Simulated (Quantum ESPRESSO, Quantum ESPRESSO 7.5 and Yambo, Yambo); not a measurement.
## Converging GW for CaO (Lime) in Yambo

Wanted: a converged G0W0 gap of CaO (Lime), or an estimate of the limit.

Main program and level: Quantum ESPRESSO 7.5 and Yambo 5.3.0; PBE and many-body steps on it, plane waves.

### 1. The structure

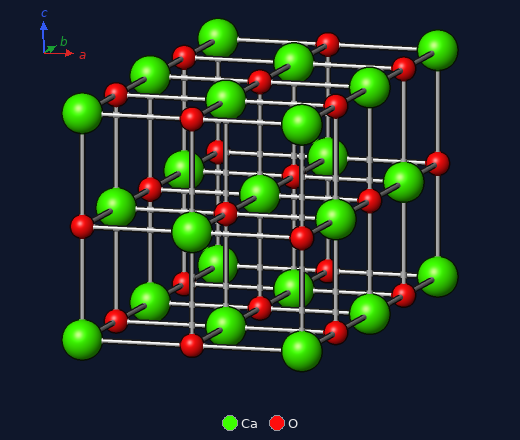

The starting structure, seen slightly off an axis (calcium green, oxygen red). 1×2×1 cells are drawn. This picture shows the conventional cell, with its axes. Some periodic images of atoms are drawn too.

As a file:

```cif
data_structure
_symmetry_space_group_name_H-M 'Fm-3m'
_symmetry_Int_Tables_number 225
_cell_length_a 4.8130
_cell_length_b 4.8130
_cell_length_c 4.8130
_cell_angle_alpha 90.000
_cell_angle_beta 90.000
_cell_angle_gamma 90.000
_cell_volume 111.49
loop_
_atom_site_label
_atom_site_type_symbol
_atom_site_symmetry_multiplicity
_atom_site_Wyckoff_symbol
_atom_site_fract_x
_atom_site_fract_y
_atom_site_fract_z
_atom_site_occupancy
Ca1 Ca 4 a 0.00000 0.00000 0.00000 1
O1 O 4 b 0.50000 0.00000 0.00000 1
```

The cell and positions come from the Crystallography Open Database and are kept as given unless a step says otherwise.

### 2. Empty states on the mesh, 6×6×6 mesh, 336 bands

This step: Quantum ESPRESSO 7.5; DFT, PBE, plane waves, norm-conserving pseudopotentials.

The sums over transitions need many empty states on a uniform mesh; this step solves for them.

pw.in reads:

```
&control
  calculation = 'nscf'
  prefix = 'x'
  outdir = 'o'
  pseudo_dir = 'pseudo'
/
&system
  ibrav = 0
  nat = 2
  ntyp = 2
  ecutwfc = 72.0
  nbnd = 336
  force_symmorphic = .true.
/
&electrons
  conv_thr = 1e-9
  electron_maxstep = 80
  diago_full_acc = .true.
  diago_thr_init = 5e-6
/
ATOMIC_SPECIES
  Ca 40.078 Ca.upf
  O 15.999 O.upf
CELL_PARAMETERS angstrom
  -0.0000000000 2.4065000000 2.4065000000
  2.4065000000 -0.0000000000 2.4065000000
  2.4065000000 2.4065000000 -0.0000000000
ATOMIC_POSITIONS crystal
  Ca 0.0000000000 0.0000000000 0.0000000000
  O 0.5000000000 0.5000000000 0.5000000000
K_POINTS automatic
  6 6 6 0 0 0
```

The run is started by

```sh
> OMP_NUM_THREADS=1 mpirun -n 4 pw.x -nk 4 -in pw.in > pw.out
```

The program printed:

```text
Program PWSCF v.7.5 starts

     This program is part of the open-source Quantum ESPRESSO suite
     for quantum simulation of materials; please cite
         "P. Giannozzi et al., J. Phys.:Condens. Matter 21 395502 (2009);
         "P. Giannozzi et al., J. Phys.:Condens. Matter 29 465901 (2017);
         "P. Giannozzi et al., J. Chem. Phys. 152 154105 (2020);
     in publications or presentations arising from this work. More details at

     Atomic positions and unit cell read from directory:
     o/x.save/

     Message from routine setup:
[...]
k = 0.2357 0.2357-0.2357 (  1940 PWs)   bands (ev):

[...]
[... 30 further rows ...]
   288.0229 288.4757 289.9434 289.9434 290.5147 290.5147 290.8388 291.0828
   292.1700 292.2048 292.2048 292.6150 292.6150 293.2441 293.4394 293.4394

          k =-0.3536-0.3536 0.3536 (  1946 PWs)   bands (ev):

     [... further k-points ...]

     highest occupied, lowest unoccupied level (ev):     7.7451   11.4076

     XML data file, pseudopotentials, collected wavefunctions

=------------------------------------------------------------------------------=
   JOB DONE.
=------------------------------------------------------------------------------=
```

Wall time 37 s (4 MPI ranks of Arm Neoverse V2, shared host); peak memory 0.46 GiB.

This step gave:

```yaml
gap: 3.662 eV
k_of_the_valence_top: 0, 0, 0
k_of_the_conduction_bottom: 0, -0.5, -0.5
least_direct_gap: 4.037 eV
k_points_computed: 16
lowest_point_of_the_top_converged_band_above_the_valence_top: 284.5428 eV
```

On this mesh the gap is 3.662 eV.

The density comes from a self-consistent run that is not shown.

### 3. Conversion and set-up

This step: Yambo 5.3.0; conversion and set-up on PBE, plane waves, norm-conserving pseudopotentials.

The states are converted to the many-body program's format and the q mesh is built.

The run is started by

```sh
> (cd o/x.save; p2y > p2y.log; mv SAVE ../..); yambo > setup.log
```

The program printed:

```text
 Yambo, version 5.3.0

 [02] CORE Variables Setup
 =========================

  [02.01] Unit cells
  ==================

  Cell kind             :  FCC
  Atoms in the cell     :  Ca  O
  number of Ca atoms    :  1
  number of O  atoms    :  1

  List of atomic masses
  Mass of Ca    :  40.07800
  Mass of O     :  15.99900

  List of atomic coordinates    : [cc]
  Ca1       :  0.000000  0.000000  0.000000  order 1
  O1       :  4.547626  4.547626  4.547626  order 2

  Alat factors          :  4.547626  4.547626  4.547626 [a.u.]
  Direct lattice volume :  188.0980 [a.u.]
[...]
Q [ 1]         [rlu]:  0.000000  0.000000  0.000000
 Q [ 2]         [rlu]: -0.17600E-17 -0.17600E-17  0.16667
 Q [ 3]         [rlu]: -0.60863E-18 -0.60863E-18  0.33333
[...]
Q [ 8]         [rlu]:  0.13869E-16  0.16667     -0.33333
 Q [ 9]         [rlu]:  0.60863E-18  0.16667     -0.16667
 Q [10]         [rlu]: -0.23925E-16  0.33333      0.33333
     [... 4 further rows ...]
 Q [15]         [rlu]:  0.166667  0.333333 -0.333333
 Q [16]         [rlu]:  0.166667 -0.500000 -0.333333

  [03.01] X indexes
  =================

   [03.01.01] Sigma indexes
   ========================

 [06] Game Over & Game summary
```

### 4. 49 bands, 122.5 eV

Now the one-shot GW correction: screening in the RPA, then the self-energy of the levels asked for.

This step: G0W0 on PBE, plane waves, norm-conserving pseudopotentials.

gw1.in reads:

```
HF_and_locXC
gw0
dyson
ppa
em1d
rim_cut
RandQpts= 1000000
RandGvec= 1 RL
EXXRLvcs= 72 Ry
VXCRLvcs= 288 Ry
Chimod= "HARTREE"
% BndsRnXp
 1 | 49 |
%
NGsBlkXp= 9 Ry
% LongDrXp
 1 | 1 | 1 |
%
% GbndRnge
 1 | 49 |
%
DysSolver= "n"
ExtendOut
PPAPntXp= 27.21138 eV
% QPkrange
 1 | 1 | 7 | 10 |
 13 | 13 | 7 | 10 |
%
```

The run is started by

```sh
> OMP_NUM_THREADS=1 mpirun -n 4 yambo -F gw1.in -J gw1 -C gw1 > gw1.log
```

The program printed:

```text
 Yambo, version 5.3.0

 [02] CORE Variables Setup
 =========================

  [... cell, symmetries and grids as in the set-up ...]

  [02.05] Energies & Occupations
  ==============================

  [X] === General ===
  [X] Electronic Temperature                        :  0.000000  0.000000 [eV K]
  [X] Bosonic    Temperature                        :  0.000000  0.000000 [eV K]
  [X] Finite Temperature mode                       : no
  [X] El. density                                   :  0.57403E+24 [cm-3]
  [X] Fermi Level                                   :  7.745084 [eV]

  [X] === Gaps and Widths ===
  [X] Conduction Band Min                           :  3.662475 [eV]
  [X] Valence Band Max                              :  0.000000 [eV]
  [X] Filled Bands                                  :   8
  [X] Empty Bands                                   :     9   336
  [X] Direct Gap                                    :  4.036914 [eV]
  [X] Direct Gap localized at k                     :  13
  [X] Indirect Gap                                  :  3.662475 [eV]
  [X] Indirect Gap between kpts                     :   1  13
  [X] Last valence band width                       :  1.179441 [eV]
  [X] 1st conduction band width                     :  3.369635 [eV]

 [03] Transferred momenta grid and indexing
 ==========================================

 IBZ Q-points                                      :  16
 BZ  Q-points                                      :  216

 K/Q-points units:
 rlu = crystal or reduced units; cc = cartesian coordinates; iku = interal k-units

 Q [ 1]         [rlu]:  0.000000  0.000000  0.000000
 Q [ 2]         [rlu]: -0.17600E-17 -0.17600E-17  0.16667
 Q [ 3]         [rlu]: -0.60863E-18 -0.60863E-18  0.33333
 Q [ 4]         [rlu]:  0.13869E-16  0.13869E-16 -0.50000
 Q [ 5]         [rlu]: -0.11962E-16  0.16667      0.16667
 Q [ 6]         [rlu]:  0.20734E-17  0.16667      0.33333
 Q [ 7]         [rlu]: -0.31276E-16  0.16667      0.50000
 Q [ 8]         [rlu]:  0.13869E-16  0.16667     -0.33333
 Q [ 9]         [rlu]:  0.60863E-18  0.16667     -0.16667
 Q [10]         [rlu]: -0.23925E-16  0.33333      0.33333
     [... 4 further rows ...]
 Q [15]         [rlu]:  0.166667  0.333333 -0.333333
 Q [16]         [rlu]:  0.166667 -0.500000 -0.333333

 [04] Coloumb potential Random Integration (RIM)
 ===============================================

  [04.01] RIM initialization
  ==========================

  * Diagonal components only detected *

  8 x (sBL volume)        :  0.048842 [a.u.]
  sBZ random points       :  1000000
  Points outside the sBZ  :   7999624
  RL volume               :  1.318729 [a.u.]
  Integrated volume       :  1.318791 [a.u.]

  [04.02] RIM integrals
  =====================

  Gamma point sphere radius             :  0.066305 [a.u.]
  Points outside the sphere             :   799635
  [Int_sBZ(q=0) 1/q^2]*(Vol_sBZ)^(-1/3) =:  7.763403
                                 should be <:  7.795600

  Summary of Coulomb integrals for non-metallic bands |Q|[au] RIM/Bare

  Q [1] 0.100000E-4 0.995870 * Q [2] 0.199423 1.065611
  Q [5] 0.230273 1.062979 * Q [9] 0.325656 1.025346
  Q [6] 0.381865 1.019123 * Q [3] 0.398845 1.016899
  Q [10] 0.460547 1.013120 * Q [8] 0.501869 1.010302
  Q [14] 0.514907 1.010267 * Q [7] 0.564052 1.008526
  Q [4] 0.598268 1.007214 * Q [11] 0.598268 1.007619
  Q [12] 0.651312 1.006045 * Q [15] 0.681158 1.005570
  Q [13] 0.690820 1.005754 * Q [16] 0.728189 1.005199

 [05] Dipoles
 ============

  [05.01] Setup: observables and procedures
  =========================================

 [06] Dynamic Dielectric Matrix (PPA)
 ====================================

 [WR./gw1//ndb.pp]---------------------------------------------------------------
  Brillouin Zone Q/K grids (IBZ/BZ)                :   16  216   16  216
  RL vectors                                       :  2637 [WF]
  Coulomb cutoff potential                         : none
  Electronic Temperature                           :  0.000000 [K]
  Bosonic    Temperature                           :  0.000000 [K]
  PPA    diel. fun.  energies                      : Perdew, Burke & Ernzerhof(X)+Perdew, Burke & Ernzerhof(C)
  wavefunctions                                    : Perdew, Burke & Ernzerhof(X)+Perdew, Burke & Ernzerhof(C)
  Global Gauge                                     : length
  X matrix size                                    :   89
  X band range                                     :    1   49
  X e/h energy range                               : -1.000000 -1.000000 [eV]
  X Time ordering                                  : R
  X Hxc Kernel                                     : HARTREE
  X Drude frequency                                :  0.000000  0.000000
  X poles                                          :  100.0000 [o/o]
  RL vectors in the sum                            :  2637
  [r,Vnl] included                                 : yes
  Field direction                                  :  0.577350E-5  0.577350E-5  0.577350E-5
  BZ energy Double Grid                            : no
  BZ energy DbGd points                            : 0
  BZ Q point size factor                           : -1.000000
  X Optical Averaged directions                    : none

 [07] Local Exchange-Correlation + Non-Local Fock
 ================================================

 [VXC] Plane waves :  15593
 [EXS] Plane waves :  1989

 QP @ state[ 1 ] K range:  1  1
 QP @ state[ 1 ] b range:   7  10
 QP @ state[ 2 ] K range:  13  13
 QP @ state[ 2 ] b range:   7  10

 [xc] Functional : Perdew, Burke & Ernzerhof(X)+Perdew, Burke & Ernzerhof(C)
 [xc] LIBXC used to calculate xc functional
  PP Number of Atomic Species                      :  2
  NLCC RL compoments                               :  15593
  PP Number of Atomic Species                      :  2
  NLCC RL compoments                               :  15593

 [xc] E_xc :  -8.750691 [Ha]
      E_xc :  -17.50138 [Ry]

  Local XC kind (lXC) : Perdew, Burke & Ernzerhof(X)+Perdew, Burke & Ernzerhof(C)
  Non-Local XC kind (nlXC) : Hartree-Fock

  Corrections @ K [1] :  [eV]
 <7|nlXC|7> = -24.56472  0.15117E-16 <7|lXC|7> = -19.38763 -0.32472E-16
 <8|nlXC|8> = -24.56471  0.87350E-17 <8|lXC|8> = -19.38763  0.18071E-20
 <9|nlXC|9> = -6.461774 -0.33078E-18 <9|lXC|9> = -10.89252  0.94359E-16
 <10|nlXC|10> = -7.016213  0.83074E-19 <10|lXC|10> = -13.89969 -0.18885E-15

  Corrections @ K [13] :  [eV]
 <7|nlXC|7> = -24.25009 -0.81306E-17 <7|lXC|7> = -18.91591  0.37761E-15
 <8|nlXC|8> = -24.25001 -0.25249E-17 <8|lXC|8> = -18.91591 -0.28323E-15
 <9|nlXC|9> = -5.922964 -0.10002E-17 <9|lXC|9> = -11.42976  0.18873E-15
 <10|nlXC|10> = -8.847700 -0.34060E-18 <10|lXC|10> = -16.11193 -0.33878E-19

 [08] Dyson equation: Newton solver
 ==================================

  [08.01] G0W0 (W PPA)
  ====================

  [  GW  ] Bands range     :    1   49
  [GW/PPA] G damping       :  0.100000 [eV]

  QP @ state[ 1 ] K range:  1  1
  QP @ state[ 1 ] b range:   7  10
  QP @ state[ 2 ] K range:  13  13
  QP @ state[ 2 ] b range:   7  10

   Sc/G bands                                       :    1   49
   Sc/G damping                                     :  0.100000 ev
   Sc bands terminator                              : no
   Sx RL components                                 :  1989

   QP @ state[ 1 ] K range                          :  1  1
   QP @ state[ 1 ] b range                          :   7  10
   QP @ state[ 2 ] K range                          :  13  13
   QP @ state[ 2 ] b range                          :   7  10
   GF energies kind                                 : Perdew, Burke & Ernzerhof(X)+Perdew, Burke & Ernzerhof(C)
   GF WF`s kind                                     : Perdew, Burke & Ernzerhof(X)+Perdew, Burke & Ernzerhof(C)
   Xs energies kind                                 : Perdew, Burke & Ernzerhof(X)+Perdew, Burke & Ernzerhof(C)
   Xs WF`s kind                                     : Perdew, Burke & Ernzerhof(X)+Perdew, Burke & Ernzerhof(C)

 [11] Game Over & Game summary
```

This step gave:

```yaml
g0w0_gap_on_the_points_computed: 5.710 eV
starting_gap_on_the_mesh: 3.662 eV
k_of_the_valence_top: 0, 0, 0
k_of_the_conduction_bottom: 0, -0.5, -0.5
least_direct_g0w0_gap_on_the_computed_points: 6.004 eV
z_at_the_valence_top: 0.7895
z_at_the_conduction_bottom: 0.8523
```

The gap on the mesh goes from 3.66 eV to 5.71 eV, a correction of +2.05 eV.

(Part 1 of 2 ends here.)

[Paths, hosts, dates, memory and timing lines, banners, echoed tables and standing remarks are left out of the program output.]

[Logs are printed without paths, hosts, clocks, repeated set-up lines and the standing remarks that a program may print on its own settings, such as how far it seeks lower states.]

[Runs of the session that timed out or met a known fault of the program may be left out.]

[Hosts, paths, dates, database ids (printed as entryN), source tags and the programs' standing remarks are cut or masked in the printed files.]
